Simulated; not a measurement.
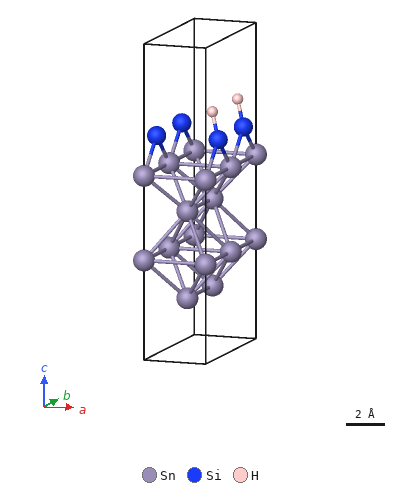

*The structure as given in the input (ball-and-stick view of the 1 × 2 repeat of the cell, with the vacuum cut short, seen slightly off an axis). An atom can appear more than once, as a periodic image.*

Geometry relaxation, with input and output: Sn4SiH (part 1 of 3)

Sn4SiH (slab, 6 atoms in the cell), computed with DFT PBEsol, scalar-relativistic, plane waves, PAW, no spin polarisation.

The structure derives from an entry of the Crystallography Open Database. The input holds or restrains some coordinates. Forces given for the steps count only the free coordinates. It belongs to a series of runs on one base structure; here: SiH put at a bridge Sn-Sn site.

Input
```yaml
crystal:
  lattice:
    - [3.4135078666, 0.0, 0.0]
    - [0.3483379104, 3.3956879502, 0.0]
    - [0.0, 0.0, 27.2917357796]
  atoms:
    - { symbol: Sn, position: [0.5, 0.5, 0.311449593] }
    - { symbol: Sn, position: [0.0, 0.0, 0.3952568406] }
    - { symbol: Sn, position: [0.5, 0.5, 0.4843719675] }
    - { symbol: Sn, position: [0.0, 0.0, 0.563258936] }
    - { symbol: Si, position: [0.0, 0.5, 0.6306786126] }
    - { symbol: H, position: [-0.1287154849, 0.5842710169, 0.6830754265] }
basis:
  ecutwfc: 420
kpoints:
  mp_grid: { grid: [9, 9, 1] }
hamiltonian:
  xc: pbesol
scf:
  occupations: { method: gaussian, width: 0.1 }
output:
  forces: true
  eigenvalues: true
  write_density: true
  write_potential: true
  elf: true
  volumetric_format: npy
relax:
  adjacent_minimum: "off"
  f_tol: 0.03
  max_steps: 70
  constraints: [{ sites: [0, 1] }]
efield:
  axis: 3
  dipole_correction: true
  ramp_width: 0.04
```

Hardware: 2 threads of Arm Neoverse V2, 24 GiB of memory available, shared host.

Launched with:
```bash
dft run input.yaml --threads 2 --pin off --max-ram 5120MiB --backend cpu --events-out ev --progress --plain --runs-dir out
```

What the program printed
```
Engine: dft, aarch64-unknown-linux-gnu
Pseudopotentials: kind: paw
Pseudopotential: Sn, paw, valence charge 14, recommended cutoff 420 eV (normal), Sn.paw
Pseudopotential: Si, paw, valence charge 4, recommended cutoff 420 eV (normal), Si.paw
Pseudopotential: H, paw, valence charge 1, recommended cutoff 420 eV (normal), H.paw
Functional definition: PBEsol
  exchange = pbesol_x
  correlation = pbesol_c
Crystal: 6 atoms, lattice volume = 316.344 Å³
Basis set: ecut = 420 eV, 6249 PW (Γ), exchange–correlation on 48×48×384 points (8 copies of the dense FFT grid, shifted against one another)
Bands: 37, of which v1, the nominal top of the filled ones, is band 31 counted from 1 (30 counted from 0)
Symmetry: 1 space group operations
Space group: P1 (ITA 1), of the structure as read, at distance tolerance 6.8e-5 Å
k-points: 41 of 81 (time reversal used)
Non-local potential: Sn, projectors of the file, l = 0: 2, l = 1: 2, l = 2: 2, l = 3: 2
Non-local potential: Si, projectors of the file, l = 0: 2, l = 1: 2, l = 2: 2
Non-local potential: H, projectors of the file, l = 0: 2, l = 1: 1
PAW form: soft (Blöchl's): semilocal exchange-correlation on the pseudo side does not see the compensation charge
PAW frozen core: Sn, regenerated for the run's functional, and the local potential with it (the file was generated under x = pbe(κ = 0.804, μ = 0.2195149727645171), c = pbe(β = 0.06672455060314922))
PAW frozen core: Si, regenerated for the run's functional, and the local potential with it (the file was generated under x = pbe(κ = 0.804, μ = 0.2195149727645171), c = pbe(β = 0.06672455060314922))
PAW one-centre angular grid: Sn, 590 points (default); XC on 64 Gauss nodes
PAW one-centre angular grid: Si, 110 points (default); XC on 64 Gauss nodes
PAW one-centre angular grid: H, 110 points (default); XC on 64 Gauss nodes
Initial density: superposition of atomic densities (neutral atoms: chi_scale 0, normalization atom), corrected by the library's trained network
Initial wavefunctions: pseudopotential atomic-orbital guess
Functional: x = pbesol(κ = 0.804, μ = 0.12345679012345678), c = pbesol(β = 0.046)
SCF iter   1: F=—  HF=-24433.789050 eV  |F-HF|=—  |Δ(HF+E_count)|=         —  Δρ=2.81e-3  dr2=2.31e-1  ethr=1.77e-3  p=-0.032 e·Å  D=-1.84e-2 V/Å  ΔV_dip=0.50 eV  dr2_dipole=1.07e-1  V_vac-E_F(+/−)=4.56/4.06 eV  ⟨swp⟩=9.1  Hψ=7244  notcnv=0
efield: sawtooth ramp at fractional position 0.9773 (placed from the atoms, in the widest stretch of the axis that holds none; the zero of the levels goes with the place), width 0.0400; the density the first Hamiltonian is built on has a dipole p = -0.032 e·Å; the dipole correction subtracts the counter field D = -1.84e-2 V/Å, which shifts the + side's vacuum level by +0.50 eV against the − side's; the planar-averaged density in the ramp window peaks in size at 7.0e-6 e/Å³
preconditioner: auto → LDOS  [metal: Δε(μ)=0.015 eV  Ē_g=17.802 eV  σ=0.100 eV  W_gap=0.08  n_scr=54 (ndim 8)  ℏωp=16.3 eV  f_vac=0.530  D(μ)=3.69/eV (n_scr^D=12)  β→1.0]
SCF iter   2: F=—  HF=-24433.775978 eV  |F-HF|=—  |Δ(HF+E_count)|=   1.31e-2  Δρ=1.05e-3  dr2=5.87e-3  ethr=3.78e-4  p=-0.008 e·Å  D=-4.32e-3 V/Å  ΔV_dip=0.12 eV  dr2_dipole=1.39e-4  V_vac-E_F(+/−)=4.17/4.05 eV  ⟨swp⟩=1.8  Hψ=1952  notcnv=0  defer=55
SCF iter   3: F=—  HF=-24433.775290 eV  |F-HF|=—  |Δ(HF+E_count)|=   6.88e-4  Δρ=5.72e-4  dr2=2.18e-3  ethr=9.62e-6  p=-0.008 e·Å  D=-4.72e-3 V/Å  ΔV_dip=0.13 eV  dr2_dipole=8.61e-5  V_vac-E_F(+/−)=4.15/4.03 eV  ⟨swp⟩=2.1  Hψ=2714  notcnv=0  defer=55
SCF iter   4: F=—  HF=-24433.774778 eV  |F-HF|=—  |Δ(HF+E_count)|=   5.12e-4  Δρ=1.11e-4  dr2=1.20e-4  ethr=3.58e-6  p=-0.009 e·Å  D=-4.88e-3 V/Å  ΔV_dip=0.13 eV  dr2_dipole=5.10e-6  V_vac-E_F(+/−)=4.15/4.02 eV  ⟨swp⟩=2.0  Hψ=2680  notcnv=0  defer=55
iter 5 did not close the SCF: its close was put off for the readings that it lacked (scf_convergence_deferred on its scf_iter line)
SCF iter   5: F=-24433.774749 eV  HF=-24433.774769 eV  |F-HF|=2.03e-5  |Δ(HF+E_count)|=   8.68e-6  Δρ=4.43e-5  dr2=2.18e-5  ethr=1.96e-7  p=-0.009 e·Å  D=-5.04e-3 V/Å  ΔV_dip=0.14 eV  dr2_dipole=1.20e-6  V_vac-E_F(+/−)=4.15/4.02 eV  ⟨swp⟩=3.0  Hψ=2801  notcnv=0  defer=53
SCF iter   6: F=-24433.774766 eV  HF=-24433.774767 eV  |F-HF|=6.11e-7  |Δ(HF+E_count)|=   2.33e-6  Δρ=1.05e-5  dr2=1.09e-6  ethr=3.57e-8  p=-0.009 e·Å  D=-5.08e-3 V/Å  ΔV_dip=0.14 eV  dr2_dipole=5.07e-9  V_vac-E_F(+/−)=4.15/4.01 eV  ⟨swp⟩=18.1  Hψ=15297  notcnv=0
SCF 1 converged in 6 iterations: F = -24433.774766 eV  dr2 = 1.09e-6
  greatest PAW one-centre occupation: 0.992 electrons in one spin orbital (limit 2), on the Sn atom at site 2 (counted from 0), in its partial waves of l = 2
relax step   1: F+E_penalty+E_count = -24433.77476627 eV  Δ(F+E_penalty+E_count) = +0.000e0 eV  max|allowed force component| = 1.021e0 eV/Å  Δτ_max = 0.0000 Å  (6 SCF iters, dr2 threshold 2.25e-5 eV, accepted)
Initial density: handed on by an earlier stage of this run
Initial wavefunctions: those handed on with the density
iter 1 solved again at ethr=3.19e-4 eV; its pass at ethr=3.10e-3 eV (dr2=1.95e-1 eV) is discarded
SCF iter   1: F=—  HF=-24433.934833 eV  |F-HF|=—  |Δ(HF+E_count)|=         —  Δρ=6.71e-3  dr2=1.88e-1  ethr=3.19e-4  p=-0.009 e·Å  D=-5.08e-3 V/Å  ΔV_dip=0.14 eV  dr2_dipole=2.34e-3  V_vac-E_F(+/−)=4.15/4.01 eV  ⟨swp⟩=1.2  Hψ=5864  notcnv=0  defer=55
efield: sawtooth ramp at fractional position 0.9773 (handed on by an earlier solve), width 0.0400; the density the first Hamiltonian is built on has a dipole p = -0.009 e·Å; the dipole correction subtracts the counter field D = -5.08e-3 V/Å, which shifts the + side's vacuum level by +0.14 eV against the − side's; the planar-averaged density in the ramp window peaks in size at 3.9e-7 e/Å³
preconditioner: auto → LDOS  [metal: Δε(μ)=0.009 eV  Ē_g=17.755 eV  σ=0.100 eV  W_gap=0.05  n_scr=54 (ndim 8)  ℏωp=16.3 eV  f_vac=0.525  D(μ)=4.32/eV (n_scr^D=12)  β→1.0]
SCF iter   2: F=—  HF=-24433.905020 eV  |F-HF|=—  |Δ(HF+E_count)|=   2.98e-2  Δρ=1.84e-3  dr2=2.76e-2  ethr=3.09e-4  p=-0.016 e·Å  D=-9.17e-3 V/Å  ΔV_dip=0.25 eV  dr2_dipole=4.39e-3  V_vac-E_F(+/−)=4.27/4.02 eV  ⟨swp⟩=2.0  Hψ=2033  notcnv=0  defer=55
SCF iter   3: F=—  HF=-24433.902161 eV  |F-HF|=—  |Δ(HF+E_count)|=   2.86e-3  Δρ=7.70e-4  dr2=3.99e-3  ethr=4.52e-5  p=-0.015 e·Å  D=-8.81e-3 V/Å  ΔV_dip=0.24 eV  dr2_dipole=1.82e-4  V_vac-E_F(+/−)=4.26/4.01 eV  ⟨swp⟩=2.0  Hψ=2437  notcnv=0  defer=55
SCF iter   4: F=—  HF=-24433.901511 eV  |F-HF|=—  |Δ(HF+E_count)|=   6.50e-4  Δρ=3.06e-4  dr2=6.92e-4  ethr=6.54e-6  p=-0.017 e·Å  D=-9.51e-3 V/Å  ΔV_dip=0.26 eV  dr2_dipole=5.89e-5  V_vac-E_F(+/−)=4.27/4.01 eV  ⟨swp⟩=2.0  Hψ=2525  notcnv=0  defer=56
SCF iter   5: F=—  HF=-24433.901394 eV  |F-HF|=—  |Δ(HF+E_count)|=   1.17e-4  Δρ=9.14e-5  dr2=7.65e-5  ethr=1.14e-6  p=-0.017 e·Å  D=-9.80e-3 V/Å  ΔV_dip=0.27 eV  dr2_dipole=2.22e-6  V_vac-E_F(+/−)=4.28/4.01 eV  ⟨swp⟩=2.0  Hψ=2374  notcnv=0  defer=56
SCF iter   6: F=-24433.901381 eV  HF=-24433.901385 eV  |F-HF|=4.04e-6  |Δ(HF+E_count)|=   9.17e-6  Δρ=2.17e-5  dr2=6.15e-6  ethr=1.07e-7  p=-0.017 e·Å  D=-9.91e-3 V/Å  ΔV_dip=0.27 eV  dr2_dipole=1.26e-8  V_vac-E_F(+/−)=4.28/4.01 eV  ⟨swp⟩=20.7  Hψ=17239  notcnv=0
SCF 2 converged in 6 iterations: F = -24433.901381 eV  dr2 = 6.15e-6
relax step   2: F+E_penalty+E_count = -24433.90138098 eV  Δ(F+E_penalty+E_count) = -1.266e-1 eV  max|allowed force component| = 2.278e-1 eV/Å  Δτ_max = 0.1837 Å  (6 SCF iters, dr2 threshold 6.51e-5 eV, accepted)
[... from here on the SCF iterations and repeated set-up lines of each step are left out, up to the last step ...]
SCF 3 converged in 7 iterations: F = -24433.982275 eV  dr2 = 7.72e-8
relax step   3: F+E_penalty+E_count = -24433.98227529 eV  Δ(F+E_penalty+E_count) = -8.089e-2 eV  max|allowed force component| = 3.386e-1 eV/Å  Δτ_max = 0.1946 Å  (7 SCF iters, dr2 threshold 3.24e-6 eV, accepted)
SCF 4 converged in 6 iterations: F = -24434.057715 eV  dr2 = 1.40e-6
relax step   4: F+E_penalty+E_count = -24434.05771494 eV  Δ(F+E_penalty+E_count) = -7.544e-2 eV  max|allowed force component| = 2.239e-1 eV/Å  Δτ_max = 0.1954 Å  (6 SCF iters, dr2 threshold 7.17e-6 eV, accepted)
SCF 5 converged in 5 iterations: F = -24434.127065 eV  dr2 = 1.05e-6
relax step   5: F+E_penalty+E_count = -24434.12706532 eV  Δ(F+E_penalty+E_count) = -6.935e-2 eV  max|allowed force component| = 2.737e-1 eV/Å  Δτ_max = 0.1902 Å  (5 SCF iters, dr2 threshold 2.19e-5 eV, accepted)
SCF 6 converged in 4 iterations: F = -24434.183124 eV  dr2 = 2.19e-5
relax step   6: F+E_penalty+E_count = -24434.18312354 eV  Δ(F+E_penalty+E_count) = -5.606e-2 eV  max|allowed force component| = 1.174e-1 eV/Å  Δτ_max = 0.1947 Å  (4 SCF iters, dr2 threshold 3.27e-5 eV, accepted)
SCF 7 converged in 8 iterations: F = -24434.232996 eV  dr2 = 4.60e-9
relax step   7: F+E_penalty+E_count = -24434.23299559 eV  Δ(F+E_penalty+E_count) = -4.987e-2 eV  max|allowed force component| = 1.623e-1 eV/Å  Δτ_max = 0.1952 Å  (8 SCF iters, dr2 threshold 2.54e-6 eV, accepted)
SCF 8 converged in 7 iterations: F = -24434.289443 eV  dr2 = 1.63e-8
relax step   8: F+E_penalty+E_count = -24434.28944334 eV  Δ(F+E_penalty+E_count) = -5.645e-2 eV  max|allowed force component| = 2.563e-1 eV/Å  Δτ_max = 0.1939 Å  (7 SCF iters, dr2 threshold 4.85e-6 eV, accepted)
SCF 9 converged in 4 iterations: F = -24434.339499 eV  dr2 = 2.20e-5
relax step   9: F+E_penalty+E_count = -24434.33949949 eV  Δ(F+E_penalty+E_count) = -5.006e-2 eV  max|allowed force component| = 2.914e-1 eV/Å  Δτ_max = 0.1950 Å  (4 SCF iters, dr2 threshold 6.57e-5 eV, accepted)
SCF 10 converged in 4 iterations: F = -24434.385039 eV  dr2 = 1.20e-5
relax step  10: F+E_penalty+E_count = -24434.38503874 eV  Δ(F+E_penalty+E_count) = -4.554e-2 eV  max|allowed force component| = 2.498e-1 eV/Å  Δτ_max = 0.1951 Å  (4 SCF iters, dr2 threshold 8.49e-5 eV, accepted)
SCF 11 converged in 5 iterations: F = -24434.417401 eV  dr2 = 1.22e-6
relax step  11: F+E_penalty+E_count = -24434.41740113 eV  Δ(F+E_penalty+E_count) = -3.236e-2 eV  max|allowed force component| = 2.690e-1 eV/Å  Δτ_max = 0.1950 Å  (5 SCF iters, dr2 threshold 4.58e-5 eV, accepted)
SCF 12 converged in 5 iterations: F = -24434.442883 eV  dr2 = 2.54e-6
relax step  12: F+E_penalty+E_count = -24434.44288265 eV  Δ(F+E_penalty+E_count) = -2.548e-2 eV  max|allowed force component| = 7.181e-2 eV/Å  Δτ_max = 0.2000 Å  (5 SCF iters, dr2 threshold 5.32e-5 eV, accepted)
SCF 13 converged in 9 iterations: F = -24434.455029 eV  dr2 = 5.83e-11
relax step  13: F+E_penalty+E_count = -24434.45502937 eV  Δ(F+E_penalty+E_count) = -1.215e-2 eV  max|allowed force component| = 8.382e-2 eV/Å  Δτ_max = 0.1946 Å  (9 SCF iters, accepted)
SCF 14 converged in 6 iterations: F = -24434.460873 eV  dr2 = 9.88e-8
relax step  14: F+E_penalty+E_count = -24434.46087287 eV  Δ(F+E_penalty+E_count) = -5.844e-3 eV  max|allowed force component| = 1.111e-1 eV/Å  Δτ_max = 0.1967 Å  (6 SCF iters, accepted)
SCF 15 converged in 5 iterations: F = -24434.467921 eV  dr2 = 2.33e-6
relax step  15: F+E_penalty+E_count = -24434.46792137 eV  Δ(F+E_penalty+E_count) = -7.048e-3 eV  max|allowed force component| = 5.325e-2 eV/Å  Δτ_max = 0.1951 Å  (5 SCF iters, dr2 threshold 1.23e-5 eV, accepted)
SCF 16 converged in 6 iterations: F = -24434.470213 eV  dr2 = 2.81e-8
relax step  16: F+E_penalty+E_count = -24434.47021331 eV  Δ(F+E_penalty+E_count) = -2.292e-3 eV  max|allowed force component| = 5.513e-2 eV/Å  Δτ_max = 0.0815 Å  (6 SCF iters, accepted)
SCF 17 converged in 6 iterations: F = -24434.471298 eV  dr2 = 9.34e-9
relax step  17: F+E_penalty+E_count = -24434.47129806 eV  Δ(F+E_penalty+E_count) = -1.085e-3 eV  max|allowed force component| = 1.377e-2 eV/Å  Δτ_max = 0.0428 Å  (6 SCF iters, accepted)
SCF 18 converged in 6 iterations: F = -24434.471890 eV  dr2 = 1.79e-8
relax step  18: F+E_penalty+E_count = -24434.47188991 eV  Δ(F+E_penalty+E_count) = -5.919e-4 eV  max|allowed force component| = 1.808e-2 eV/Å  Δτ_max = 0.0434 Å  (6 SCF iters, accepted)
SCF 19 converged in 5 iterations: F = -24434.472150 eV  dr2 = 3.27e-8
relax step  19: F+E_penalty+E_count = -24434.47215013 eV  Δ(F+E_penalty+E_count) = -2.602e-4 eV  max|allowed force component| = 1.859e-2 eV/Å  Δτ_max = 0.0338 Å  (5 SCF iters, accepted)
SCF iter   1: F=—  HF=-24434.473538 eV  |F-HF|=—  |Δ(HF+E_count)|=         —  Δρ=1.55e-3  dr2=5.15e-3  ethr=6.98e-5  p=-0.019 e·Å  D=-1.07e-2 V/Å  ΔV_dip=0.29 eV  dr2_dipole=8.78e-5  V_vac-E_F(+/−)=4.27/3.98 eV  ⟨swp⟩=3.3  Hψ=3339  notcnv=0  defer=56
efield: sawtooth ramp at fractional position 0.9773 (handed on by an earlier solve), width 0.0400; the density the first Hamiltonian is built on has a dipole p = -0.019 e·Å; the dipole correction subtracts the counter field D = -1.07e-2 V/Å, which shifts the + side's vacuum level by +0.29 eV against the − side's; the planar-averaged density in the ramp window peaks in size at 1.0e-6 e/Å³
preconditioner: auto → LDOS  [metal: Δε(μ)=0.089 eV  Ē_g=17.923 eV  σ=0.100 eV  W_gap=0.46  n_scr=54 (ndim 8)  ℏωp=16.3 eV  f_vac=0.546  D(μ)=2.20/eV (n_scr^D=8)  β→1.0]
SCF iter   2: F=—  HF=-24434.472386 eV  |F-HF|=—  |Δ(HF+E_count)|=   1.15e-3  Δρ=3.02e-4  dr2=4.34e-4  ethr=8.45e-6  p=-0.018 e·Å  D=-1.03e-2 V/Å  ΔV_dip=0.28 eV  dr2_dipole=3.55e-5  V_vac-E_F(+/−)=4.26/3.98 eV  ⟨swp⟩=2.0  Hψ=2252  notcnv=0  defer=56
SCF iter   3: F=—  HF=-24434.472285 eV  |F-HF|=—  |Δ(HF+E_count)|=   1.01e-4  Δρ=8.05e-5  dr2=2.69e-5  ethr=7.12e-7  p=-0.019 e·Å  D=-1.07e-2 V/Å  ΔV_dip=0.29 eV  dr2_dipole=2.09e-9  V_vac-E_F(+/−)=4.27/3.98 eV  ⟨swp⟩=2.1  Hψ=2605  notcnv=0  defer=56
SCF iter   4: F=—  HF=-24434.472331 eV  |F-HF|=—  |Δ(HF+E_count)|=   4.56e-5  Δρ=2.08e-5  dr2=1.59e-6  ethr=4.41e-8  p=-0.019 e·Å  D=-1.07e-2 V/Å  ΔV_dip=0.29 eV  dr2_dipole=3.46e-8  V_vac-E_F(+/−)=4.27/3.98 eV  ⟨swp⟩=2.2  Hψ=2729  notcnv=0  defer=56
SCF iter   5: F=-24434.472331 eV  HF=-24434.472331 eV  |F-HF|=1.06e-7  |Δ(HF+E_count)|=   7.33e-8  Δρ=4.52e-6  dr2=6.94e-8  ethr=1.64e-10  p=-0.019 e·Å  D=-1.07e-2 V/Å  ΔV_dip=0.29 eV  dr2_dipole=2.20e-12  V_vac-E_F(+/−)=4.27/3.98 eV  ⟨swp⟩=17.4  Hψ=14846  notcnv=0
SCF 20 converged in 5 iterations: F = -24434.472331 eV  dr2 = 6.94e-8
relax step  20: F+E_penalty+E_count = -24434.47233089 eV  Δ(F+E_penalty+E_count) = -1.808e-4 eV  max|allowed force component| = 6.519e-3 eV/Å  Δτ_max = 0.0523 Å  (5 SCF iters, accepted)
```

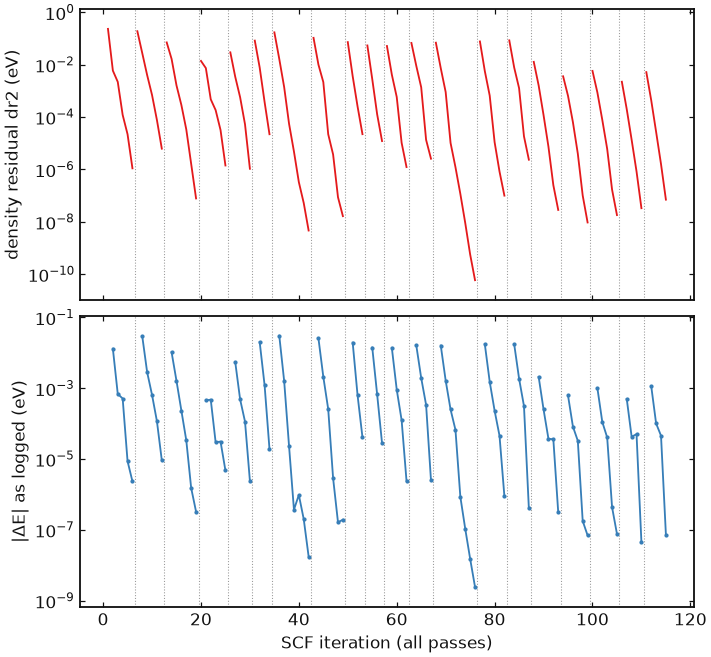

*Convergence of the self-consistent field: density residual dr2 and size of the energy change against the SCF iteration. The dotted lines part the SCF passes of the relaxation: geometry steps, rejected trials and re-solves on a re-selected basis.*

The 20 passes take 4 to 9 iterations each, 115 in all.

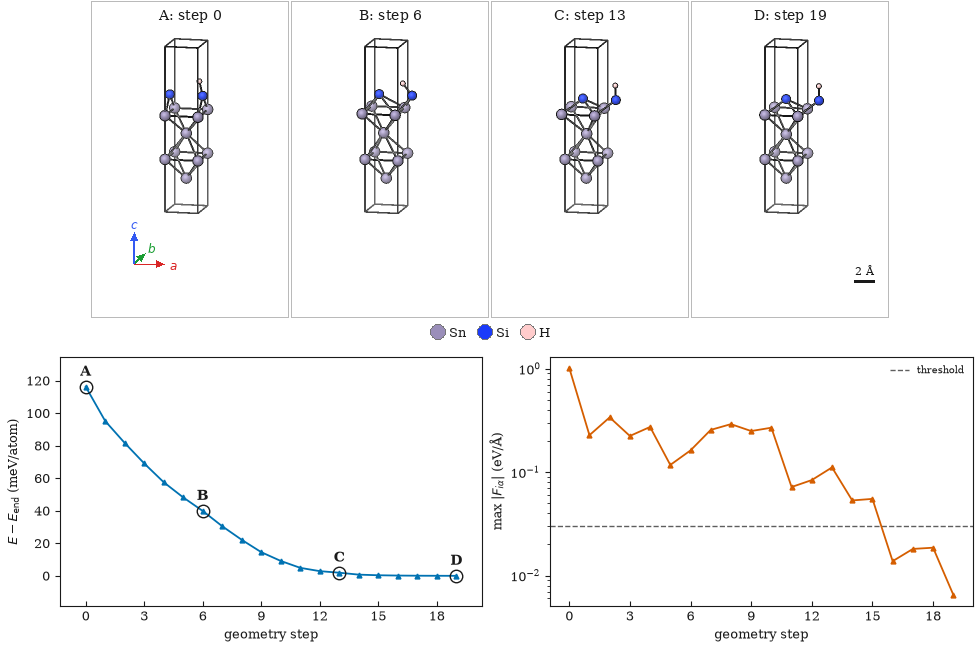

*Frames of the restrained relaxation (ball-and-stick view of the cell of the calculation, with the vacuum cut short, seen slightly off an axis) above the curves, on which the letters mark them (the first geometry is step 0 here and step 1 in the log).*

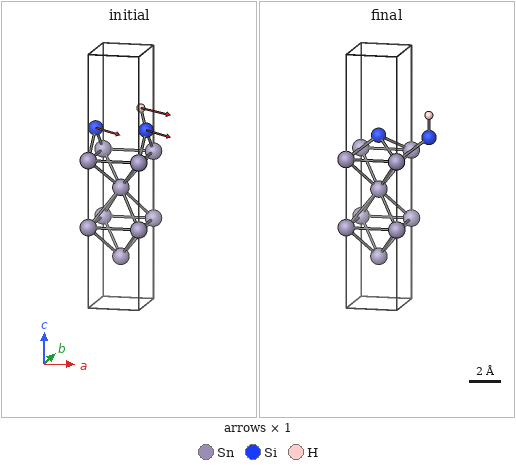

*Before (left) and after (right) the restrained relaxation, at one scale (ball-and-stick view of the cell of the calculation, with the vacuum cut short, seen slightly off an axis). The red arrows give the displacements, at true length.*

Over 19 geometry steps the energy falls by 116 meV per atom. The largest force component goes from 1 to 0.0065 eV/Å. H6 moves most: 2.14 Å. Largest moves by element: H 2.14 Å, Si 1.74 Å, Sn 0.12 Å. The cell doesn't change. Among the contacts that change: Sn4–Si5 4.375 → 2.872 Å, Sn3–Sn4 3.325 → 3.467 Å, Sn2–Sn3 3.339 → 3.254 Å, Si5–H6 1.515 → 1.520 Å. New bonds form: Sn4–Si5 (4.09 → 2.65 Å), Sn4–Si5 (4.37 → 2.87 Å). Among the angles that change: Sn4–Si5–H6 143.2° → 117.4°, Sn4–Si5–Sn4 85.7° → 76.4°, Sn4–Si5–H6 125.7° → 120.3°. (Atoms are counted from 1 in the order of the input.)

Time and hardware: the PBEsol relaxation behind this (6 atoms in its input) took 7.9 min of wall time on 2 threads of Arm Neoverse V2. The machine was shared, so the time is rough. The program was a development build.
